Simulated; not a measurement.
# Ca_i (6-fold void) (+1) in a 48-atom cell of CaC2 (C2/c), part 2 of 2

Aim: the structure, spin and electronic states of Ca_i (6-fold void) in CaC2 (C2/c) with charge +1. The model is a cell of 48 host atoms with 1 Ca put in.

Plane-wave PAW DFT, PBEsol; relaxation and single points of a defect supercell at fixed charge in a uniform background.

So far: The structure; Relaxation, PBEsol.

**2. Relaxation, PBEsol (continued)**

Level of this step: plane-wave PAW DFT, PBEsol; relaxation of all atoms of a defect supercell at fixed charge in a uniform background.

The steps of the relaxation:

```csv
step,energy less that of the first step (eV),largest force component (eV/Å)
1,0.0000,3.8374
2,-2.5572,1.4304
3,-3.4445,0.5108
4,-3.5468,0.3040
5,-3.6838,0.3800
6,-3.7574,0.4953
7,-3.7999,1.4007
8,-3.9273,0.9941
9,-4.0392,0.6442
10,-4.0978,0.9315
11,-4.1714,0.1411
12,-4.1784,0.0946
13,-4.1846,0.0305
14,-4.1850,0.0096
```

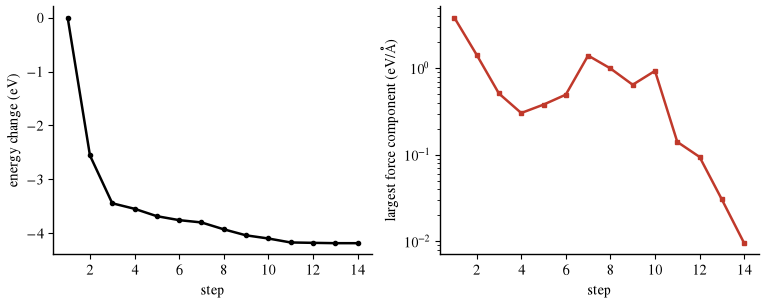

Energy and largest force along the relaxation.

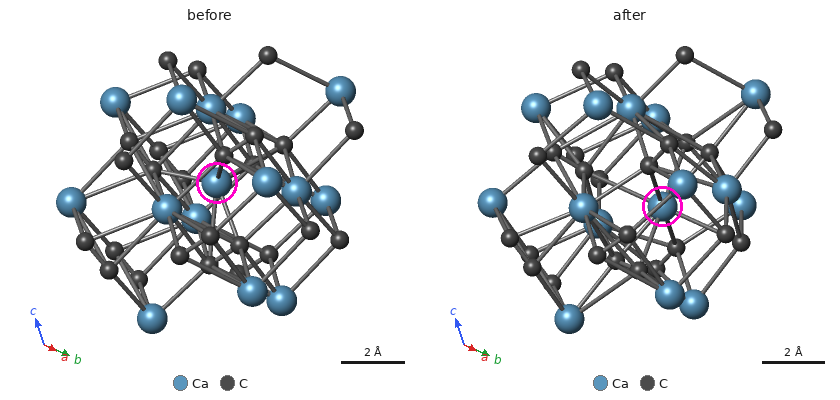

Before and after: the atoms that start within 5 Å of the centre. Ca49, which moves most, is ringed if it is among them.

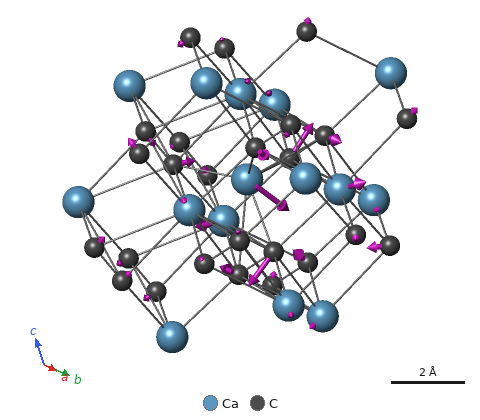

Displacements in the relaxation from the typed sites near the centre, scaled, the mean shift taken out; the longest in the cell stands for 1.33 Å.

The atoms that moved most (Å, from the sites as typed, ahead of the random displacement, the mean shift of all atoms taken out):

```csv
atom,dx,dy,dz,length
Ca49,0.550,-0.816,0.890,1.327
C17,-0.666,-0.666,-0.288,0.985
C44,0.642,0.703,0.250,0.984
Ca15,0.089,-0.350,-0.545,0.653
Ca6,-0.112,0.383,0.508,0.646
C24,-0.303,0.378,-0.249,0.545
C41,0.207,-0.067,-0.458,0.507
C45,0.281,-0.345,0.212,0.493
```

The largest force component ends at 0.0096 eV/Å, within the tolerance of 0.02 eV/Å. The energy fell by 4.18 eV, counted from the randomly displaced start.

Neighbours of Ca49 at the end:

```csv
atom,distance (Å)
C41,2.343
C20,2.343
C44,2.521
C17,2.522
C24,2.680
C45,2.680
C33,2.815
C28,2.818
```

**3. Single point on the relaxed structure**

The relaxed structure is kept and the sampling changed to a 2×2×2 shifted mesh. This run also reports how far each state near the gap is spread, and the spin density at the nuclei.

The sampling is now a 2×2×2 shifted mesh.

File qp1_M1.point/input.yaml:

```yaml
crystal:
  checkpoint: "../qp1_M1.relax.run"
  host: checkpoint
total_charge: 1
basis:
  ecutwfc: 420
  xc_grid: 2
hamiltonian:
  xc: pbesol
kpoints:
  mp_grid: { grid: [2, 2, 2], shift: [0.5, 0.5, 0.5] }
magnetization:
  spin_polarized: true
  initial_magnetization: 1
  spin_locking: { lock_magnetization: hard }
scf:
  occupations: { method: fermi_dirac, width: 0.01 }
  max_iter: 80
output:
  forces: true
  eigenvalues: true
  charged_corrections:
    epsilon: [[3.83, 0.0, 0.14], [0.0, 4.3, 0.0], [0.14, 0.0, 4.2]]
    static_epsilon: [[9.28, 0.0, -0.37], [0.0, 8.72, 0.0], [-0.37, 0.0, 9.73]]
    defect_position: [0.287494, 0.371825, 0.288225]
  eigenstates: { localisation: true }
  populations: true
  efg: {}
  band_densities: [{ bands: [v1, v1] }, { bands: [c1, c1] }]
  write_density: true
  write_potential: true
  volumetric_format: npy
  elf: true
checkpoint:
  read: "../qp1_M1.relax.run"
  write: "../qp1_M1.point.run"
  compress: false
  write_wavefunctions: false
  write_every: 100000
```

On the command line:

```
$ dft run input.yaml --threads 4 --pin off --max-ram 6594MiB --backend cpu --events-out ev --progress --plain --runs-dir out
```

Numbers of over 12 decimals in the logs are rounded to 6 here.

Log:

```text
[...]
crystal.checkpoint: the structure is that of <dir>, a `relax` run, at its step 14: its result, under pbesol at a charge of 1 e; 49 atoms read, 0 with a starting moment; crystal.structure_sha256 for this input is
[...]
Crystal: 49 atoms, lattice volume = 746.129 Å³
Basis set: ecut = 420 eV, 14601 PW (Γ), exchange–correlation on 160×128×160 points (8 copies of the dense FFT grid, shifted against one another)
Bands: 198, of which v1, the nominal top of the filled ones, is band 149 counted from 1 (148 counted from 0)
Symmetry: 1 space group operations
[...]
k-points: 4 of 8 (time reversal used)
[...]
Stability of the state it starts from, as read at its close in the collinear treatment: not read negative (Ritz values of 1 − χ₀K, real part plus size of imaginary part, from 1.1 to 1.1, by its mixing steps under no symmetry); [...]
Starting moments: Σ|m| = 1 μB on 49 of 49 sites; this step starts from the density that it was given
[...]
iter 1 solved again at ethr=9.22e-5 eV; its pass at ethr=3.10e-3 eV (dr2=2.74e-1 eV) is discarded
[...]
SCF iter  10: F=-38390.070945 eV  HF=-38390.070945 eV  |F-HF|=3.33e-9  |Δ(HF+E_count)|=   4.16e-9  Δρ=3.72e-7 (↑3.72e-7 ↓3.60e-7)  dr2=5.49e-9  dr2_m=4.25e-11  M=1.000 μB ∫|m|=1.027 μB  ethr=7.12e-12  ⟨swp⟩=7.0  Hψ=7279  notcnv=0
SCF 1 converged in 10 iterations: F = -38390.070945 eV  dr2 = 5.49e-9
[...]
SCF converged after 10 iterations
[...]
Magnetization: 1.0000 μB (149.0000 up, 148.0000 down)
Absolute magnetization: 1.0278 μB (∫|ρ↑−ρ↓|, with the PAW one-centre terms)
[...]
Per-site moments (μB) at R_I (Å): [(0.00821207, 1.030437), (0.011256, 1.048287), (0.0073992, 1.012920), [... 46 left out ...]
Free energy (F): -38390.070945 eV
[...]
Internal energy: -38390.068928 eV  (E = F + TS)
E sigma→0 (E₀):  -38390.069936 eV
Entropy (-TS):   -0.002017 eV (-0.041 meV/atom)
Fermi energy:    7.462978 (↑ 7.541071, ↓ 6.298774) eV
[...]
--- Forces (eV/Å), atoms counted from 1 ---
  atom   1  Ca     0.06183987     0.00206427    -0.04598905
  atom   2  Ca    -0.05970014    -0.00761195     0.10004907
  [... 6 atoms left out ...]
  atom   9  Ca    -0.18407000    -0.05069883    -0.00906745
  [... 1 atom left out ...]
  atom  11  Ca     0.05678221     0.00678762    -0.09954999
  [... 5 atoms left out ...]
  atom  17  C      0.07804644     0.11489593    -0.09278587
  [... 2 atoms left out ...]
  atom  20  C     -0.08724708     0.10881628    -0.15498034
  [... 4 atoms left out ...]
  atom  25  C      0.05326903    -0.06154537     0.11229182
  [... 7 atoms left out ...]
  atom  33  C     -0.08229848     0.07208181    -0.11067746
  [... 7 atoms left out ...]
  atom  41  C      0.08920895    -0.10908924     0.14844586
  [... 2 atoms left out ...]
  atom  44  C     -0.07685515    -0.11699592     0.09999547
  atom  45  C      0.02204637     0.24706339     0.38015262
  [... 3 atoms left out ...]
  atom  49  Ca    -0.00145817     0.00384365     0.00088170
  max |Σ_I F_I| component: 2.01e-6 eV/Å
--- PAW observables at the nuclei: V_zz in 10²¹ V/m², potentials from the cell's mean, atoms counted from 1 ---
  [... 16 lines on atoms farther from the defect left out ...]
  atom   9  Ca V_zz =    -1.926200   η = 0.4190   by run symmetry: allowed
            electrostatic potential = -2213.083968 V   contact ρ = 41138.028449 e/Å³   contact ρ_s (e/Å³): all electrons -0.021040, valence -0.001720
  [... 2 lines on atoms farther from the defect left out ...]
  atom  11  Ca V_zz =    +1.260962   η = 0.3353   by run symmetry: allowed
[...]
atom  17  C  V_zz =    -6.819145   η = 0.0650   by run symmetry: allowed
[...]
atom  20  C  V_zz =    -6.025870   η = 0.2666   by run symmetry: allowed
[...]
atom  25  C  V_zz =    -6.053649   η = 0.1019   by run symmetry: allowed
[...]
atom  33  C  V_zz =    -5.865740   η = 0.0708   by run symmetry: allowed
[...]
atom  41  C  V_zz =    -6.026094   η = 0.2668   by run symmetry: allowed
[...]
atom  44  C  V_zz =    -6.816368   η = 0.0652   by run symmetry: allowed
[...]
atom  45  C  V_zz =    -6.123984   η = 0.0220   by run symmetry: allowed
[...]
atom  49  Ca V_zz =    -9.196086   η = 0.8216   by run symmetry: allowed
[...]
F Makov-Payne    = n/a  (the rows are of the electrons' constant alone; dft place-levels tells what screens the charge)
[...]
--- Band table (eV; the first three rows and the last of 8) ---
[...]
[... further k-points left out ...]
--- Löwdin populations: 49 sites ---
  site symbol       q [e]    m [muB]
     0     Ca      8.3758     0.0014
     1     Ca      8.3705     0.0013
  [... 6 atoms left out ...]
     8     Ca      8.3622     0.0015
  [... 1 atom left out ...]
    10     Ca      8.3704     0.0013
  [... 5 atoms left out ...]
    16      C      4.6433     0.0229
  [... 2 atoms left out ...]
    19      C      4.7682     0.0144
  [... 4 atoms left out ...]
    24      C      4.6889     0.0237
  [... 7 atoms left out ...]
    32      C      4.7092     0.0166
  [... 7 atoms left out ...]
    40      C      4.7686     0.0144
  [... 2 atoms left out ...]
    43      C      4.6434     0.0229
    44      C      4.7142     0.0179
  [... 3 atoms left out ...]
    48     Ca      8.3732     0.0037
  spilling = 0.014721 (of n_electrons = 297.000000)
--- Band densities, each state counted as filled ---
  window                                       electrons  max residual (eV)  cut levels
  bands: [v1, v1]                    1.000000 + 1.000000             2.2e-4           0
  bands: [c1, c1]                    1.000000 + 1.000000             2.0e-4           0
```

It took 1.7 min on 4 threads of Arm Neoverse V2, shared host; peak memory 3.1 GiB; 6.7 min of CPU time.

Under PBEsol at a 2×2×2 shifted mesh the largest force component on this structure is 0.44 eV/Å, so it isn't at rest in these settings.

From eigenstates.tsv, first k-point; energies on the run's zero. The participation number counts the atoms that a state is spread over, of 49; bands count from 0.

```csv
spin,band,energy (eV),occupation,participation,largest share on,share
down,142,4.838,1.00,20.1,C46,0.10
down,143,4.893,1.00,21.4,C34,0.08
down,144,4.944,1.00,18.9,C47,0.10
down,145,5.046,1.00,14.0,C18,0.12
down,146,5.096,1.00,9.9,C26,0.16
down,147,5.103,1.00,13.9,C39,0.14
down,148,7.630,0.00,26.6,Ca49,0.08
down,149,7.826,0.00,30.9,Ca49,0.06
down,150,7.989,0.00,35.3,Ca49,0.07
down,151,8.064,0.00,31.8,Ca6,0.06
down,152,8.323,0.00,45.3,Ca2,0.03
up,142,4.824,1.00,20.3,C46,0.09
up,143,4.878,1.00,21.4,C34,0.08
up,144,4.930,1.00,18.6,C47,0.10
up,145,5.034,1.00,14.0,C18,0.12
up,146,5.081,1.00,10.0,C26,0.15
up,147,5.090,1.00,14.5,C39,0.13
up,148,7.570,0.05,26.4,Ca49,0.08
up,149,7.773,0.00,30.8,Ca49,0.06
up,150,7.952,0.00,35.9,Ca49,0.07
up,151,8.006,0.00,31.7,Ca6,0.06
up,152,8.282,0.00,45.3,Ca2,0.03
```

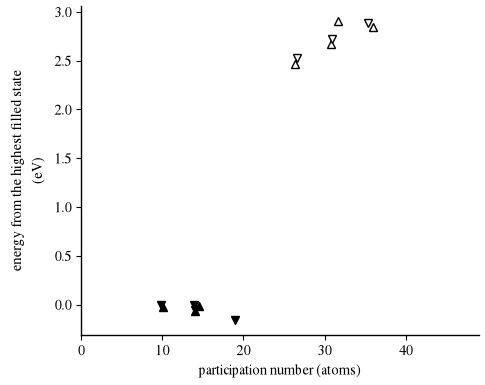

States next to the filling edge at the first k-point: energy against spread. Filled marks are occupied, open marks empty; triangles up and down are the spins.

Valence electrons by atom (Löwdin), nearest atoms first, with the excess over far atoms of the same element, which can also hold differences between inequivalent host sites (the log counts sites from 0):

```csv
atom,distance from the centre (Å),electrons,excess
Ca49,1.32,8.373,0.001
C45,1.82,4.714,0.020
C33,1.88,4.709,0.015
Ca9,2.43,8.362,-0.010
Ca11,2.51,8.370,-0.002
C41,2.55,4.769,0.075
C20,2.82,4.768,0.074
C17,2.82,4.643,-0.050
```

The atoms' spheres hold 0.24 of the 1 μB, none over 0.02 μB.

Contact couplings A = (2/3) μ0 ge μB gN μN ρs / (2S h), for each element's most abundant magnetic isotope:

```csv
atom,isotope,distance from the centre (Å),contact spin density (e/Å³),A (MHz)
C32,13C,4.61,-0.0281,-4.7
C37,13C,4.35,-0.0280,-4.7
C20,13C,2.82,0.0184,3.1
C41,13C,2.55,0.0183,3.1
C33,13C,1.88,-0.0151,-2.5
C28,13C,3.98,-0.0151,-2.5
C24,13C,3.81,-0.0112,-1.9
C45,13C,1.82,-0.0111,-1.8
C40,13C,4.37,-0.0107,-1.8
C29,13C,4.76,-0.0106,-1.8
```

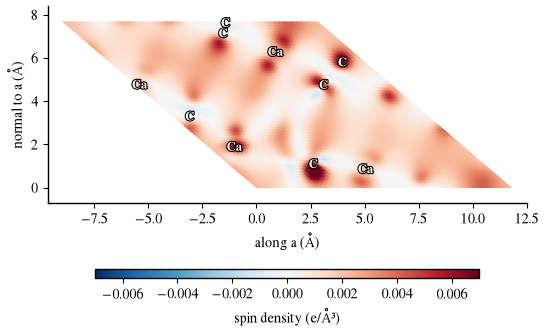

Spin density in the ac plane at fractional y = 0.372, through the centre, with atoms of Ca and C within 0.45 Å of it.

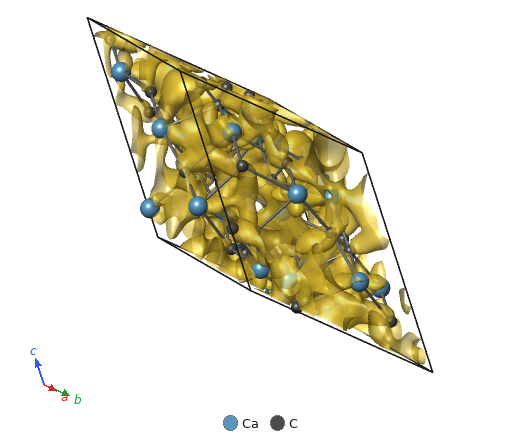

Surfaces of spin density = ±0.002 e/Å³, which hold about 50 % of the integral of its size. The two colours are the two signs.

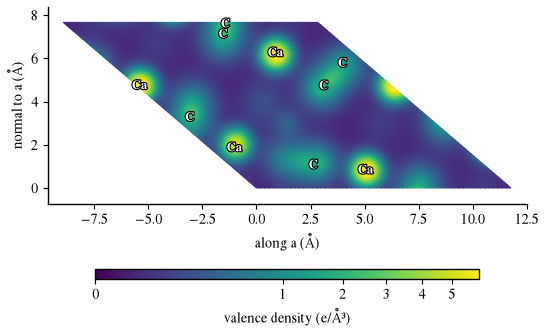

Valence density in the ac plane at fractional y = 0.372, through the centre, with atoms of Ca and C within 0.45 Å of it. It is the smooth field of the valence electrons, not physical close to the nuclei. The colour scale is stretched toward low values.

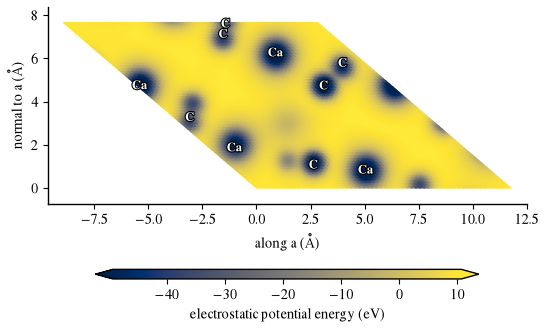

Electrostatic potential energy in the ac plane at fractional y = 0.372, through the centre, with atoms of Ca and C within 0.45 Å of it. With pseudopotentials it is smooth inside the atoms' cores, unlike the true potential.

**4. What came out**

- charge: +1
- total moment: 1.00 μB, locked in the input
- energy gained in the first finished relaxation of this state as set up: 4.18 eV, from the start as set up
- largest displacement from the places given at the start: 1.33 Å
- neighbours of Ca49: C 2.34, C 2.34, C 2.52, C 2.52, C 2.68, C 2.68 Å
- states at the filling edge: filled in part

What this shows: At charge +1 the cell relaxes by 4.18 eV from its start (a figure that depends in part on that start) in its first finished relaxation; after the last one (PBEsol) atoms stand up to 1.33 Å from the places given at the start. The energy fell by 4.185 eV from the randomly displaced start; against the sites as typed, Ca49 ends farthest off, by 1.33 Å, once the mean shift is taken out. Ca49 ends 1.32 Å from where it was put, so the defect's name tells the start alone. Atoms in the farther half of the cell moved by 0.11 Å (median): the host may distort by itself, the coarse k-points may move its atoms, or the cell is too small for the defect's strain, so these moves and energies may not be those of an isolated defect. Under PBEsol at a 2×2×2 shifted mesh, some levels at the filling edge are filled in part, under a smearing of 0.01 eV. Under PBEsol the spin or a carrier reads as spread out; as far as it is, those hyperfine couplings shrink as the cell grows and aren't those of a centre alone. Keep in mind: the images are only 8.2 Å apart; PBEsol makes the gap too small and tends to spread out bound carriers; force components of up to 0.44 eV/Å remain in a run at the final settings.

[Logs are printed without paths, hosts, clocks, repeated set-up lines and the standing remarks that a program may print on its own settings, such as how far it seeks lower states.]

[Hosts, paths, dates, database ids (printed as entryN), source tags and the programs' standing remarks are cut or masked in the printed files.]

[A defect's name tells the site on which it was built; relaxed atoms can leave that site.]

[For some hosts the program warned that the k-mesh of the response run may be too coarse for force constants and the static dielectric constant; such warnings are not shown here.]
